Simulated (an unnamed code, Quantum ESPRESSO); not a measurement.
# ZrS2 (P-3m1): Raman and infrared activity, part 2 of 2

Wanted: vibrational spectra of ZrS2 (P-3m1) from linear and non-linear response.

Quantum ESPRESSO 8.0 development, patched; DFT LDA, scalar-relativistic, plane waves, PseudoDojo norm-conserving pseudopotentials.

So far, highest mode moved by the LO-TO term (cm⁻¹): step 9 (the LO-TO splitting (1 0 0)) 323; step 10 (q direction 0×0×1) 347; step 11 (q direction 1×1×1) 340.

## 12. Cross-check with the unnamed code (continued)

Transverse modes. Lines of the infrared spectrum (strongest = 100):

```
position (cm⁻¹)  label  IR intensity ((D/Å)²/amu), degenerate modes summed, relative
            164     Eu                                                           100
            255     Eg                                                           0.0
            321    A1g                                                           0.0
            326    A2u                                                           5.0
```

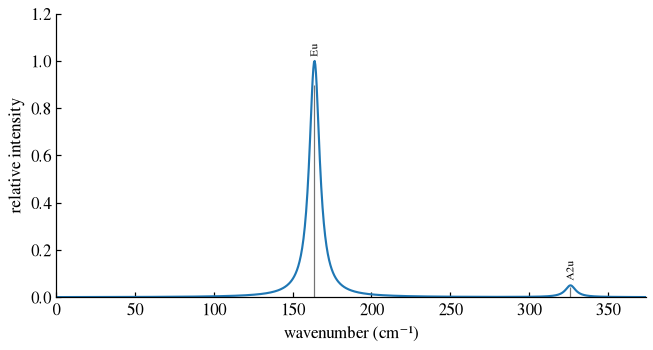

The infrared spectrum, broadened with Lorentzians of width 8 cm⁻¹; bars mark the lines.

Activity x (w_L - w)^4 (n + 1)/w, 532 nm, 300 K. Lines of the Raman spectrum (strongest = 100):

```
position (cm⁻¹)  label  Stokes intensity, strongest 100
            164     Eu                              0.0
            255     Eg                              6.8
            321    A1g                              100
            326    A2u                              0.0
```

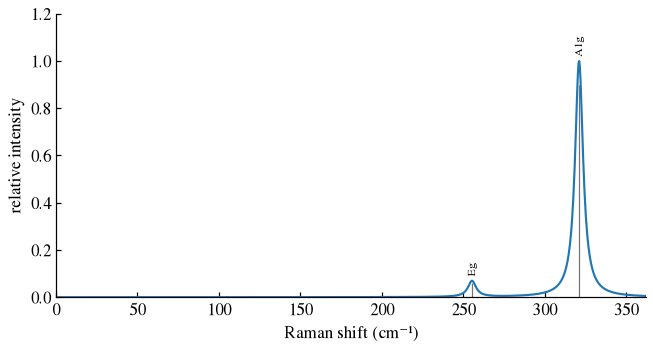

The Raman spectrum, broadened with Lorentzians of width 6 cm⁻¹; bars mark the lines.

The log warns that the force constants on this k mesh are to be taken as unconverged.

## 13. The two compared: QE PseudoDojo and the unnamed code, PseudoDojo

Worked out from the results:

* root-mean-square difference: 0.01 cm⁻¹
* largest difference: 0.01 cm⁻¹

Frequencies side by side, by row:

```
q (reciprocal lattice)  mode  QE PseudoDojo (cm⁻¹)  unnamed, PseudoDojo (cm⁻¹)
                 0 0 0     1                     0                          0
                 0 0 0     2                     0                          0
                 0 0 0     3                     0                          0
                 0 0 0     4                 163.9                      163.9
                 0 0 0     5                 163.9                      163.9
                 0 0 0     6                 255.3                      255.3
                 0 0 0     7                 255.3                      255.3
                 0 0 0     8                   321                        321
                 0 0 0     9                 326.2                      326.2
```

The two runs side by side. Further quantities:

```
                                                                               quantity  QE PseudoDojo  unnamed, PseudoDojo
                                                                                mean ε∞          11.85               11.27
largest Born charge in size (e; the first before, the second after the charge sum rule)          5.567               5.447
                                                       summed IR intensity ((D/Å)²/amu)          67.68               64.09
                                                         summed Raman activity (Å⁴/amu)           3663                4015
```

At the zone centre the largest difference (acoustic modes at Γ apart) is 0.003 % of the highest mode; the summed Raman activity differs by 8.8 %.

## 14. Results

```yaml
space_group_after_relaxation: P-3m1
volume_per_atom: 21.1 Å³
gap_on_the_k_mesh: 0.506 eV
highest_optical_zone_centre_mode_no_lo_to_term: 326.2 cm⁻¹
lowest_optical_zone_centre_mode: 163.9 cm⁻¹
highest_mode_moved_by_the_lo_to_term_probably_not_converged_in_the_k_mesh: 346.6 cm⁻¹
mean_high_frequency_dielectric_constant_probably_not_converged_in_the_k_mesh: 11.8
largest_born_charge_in_size_third_of_the_trace_probably_not_converged_in_the_k_mesh: 5.57 e
mean_static_dielectric_constant_probably_not_converged_in_the_k_mesh: 39.2
imaginary_optical_modes_at_the_zone_centre_no_q_mesh_in_this_session: none
largest_difference_from_dft_pseudodojo: 0.01 cm⁻¹
```

**Reading.** The largest Raman activity of ZrS2 (P-3m1) lies at 321 cm⁻¹ and the strongest infrared line at 164 cm⁻¹ (transverse modes). At the LDA level the optical modes of ZrS2 (P-3m1) at the zone centre (no LO-TO term) run from 164 to 326 cm⁻¹. Along the directions run, the highest mode that the macroscopic field moves lies at 347 cm⁻¹. Lattice motion raises the mean dielectric constant from 11.84 to 39.20. The Born charges miss their sum rule by 0.084 e, a sign that the k mesh or the cutoff is short for the field response. The Raman intensities rest on static tensors of the transverse modes; green light lies near or above this gap, where resonance changes them. ε∞, the Born charges and what follows from them are probably not converged in the k mesh. Of the 6 optical modes, 3 are infrared active alone and 3 are Raman active alone; inversion symmetry keeps the two sets apart. QE PseudoDojo and the unnamed code, PseudoDojo agree to 0.01 cm⁻¹ (0.003 % of the highest mode compared) on all solved modes but the acoustic ones at Γ, without the LO-TO term. The mean ε∞ is 11.85 against 11.27: the first is summed on the ground state's k mesh, while the unnamed code refines the mesh of its field response. These are harmonic frequencies at zero temperature: anharmonic shifts and linewidths and thermal expansion are left out. The unnamed code's log warns that force constants on this k mesh are to be taken as unconverged, an error that the frequencies of both programs share. The build is a development version in which the Raman tensors of release 7.5 are mended; dynmat.x leaves out the electro-optic term of LO lines. The structure comes from a database and need not be the phase that is stable at ambient conditions.

Computed beside measured:

```
                           quantity  measured  LDA PseudoDojo norm-conserving, Quantum ESPRESSO
             lattice constant a (Å)     3.663                                    3.596 (-1.8 %)
             lattice constant c (Å)     5.821                                    5.652 (-2.9 %)
  band gap (gap on the k-mesh) (eV)      1.68                                   0.51 (-1.17 eV)
     Raman mode, Eg in-plane (cm⁻¹)     248.8                                      255 (+2.6 %)
Raman mode, A1g out-of-plane (cm⁻¹)     332.7                                      321 (-3.5 %)
```

Measured values from arxiv:2212.01429 (2022), arxiv:2210.12074 (2022) and pmc:11193816 (2024).

How well it matches: The lattice constant a is off by -1.8 %: a clear miss. The lattice constant c is off by -2.9 %: a clear miss. The band gap is off by -1.17 eV. Local and semilocal functionals usually give gaps below the measured ones. The computed gap is read on a k-mesh, which can miss the band edges. Zero-point and thermal motion shift the measured gap. The Raman mode is off by +2.6 %: good agreement. The Raman mode is off by -3.5 %: fair agreement. The grades are ours: good and fair within 0.7 and 1.5 % for the lattice constant a, 0.8 and 2 % for the lattice constant c and 3 and 7 % for the Raman mode. Zero-point motion and thermal expansion are not in the computed lattice constants and Raman mode. Limits of convergence are named above.

Run time: 5.8 min on 8 threads of Intel Xeon at 2.70GHz, shared host (unnamed code, DFPT phonons and Raman tensors, LDA, ZrS2, 3 atoms, k-mesh 9×9×6, cutoff 952.4 eV).

[Host names and launcher messages were left out of these logs when they were recorded.]

[Logs are printed without paths, hosts, clocks, repeated set-up lines and the standing remarks that a program may print on its own settings, such as how far it seeks lower states.]

[Hosts, paths, dates, database ids (printed as entryN), source tags and the programs' standing remarks are cut or masked in the printed files.]
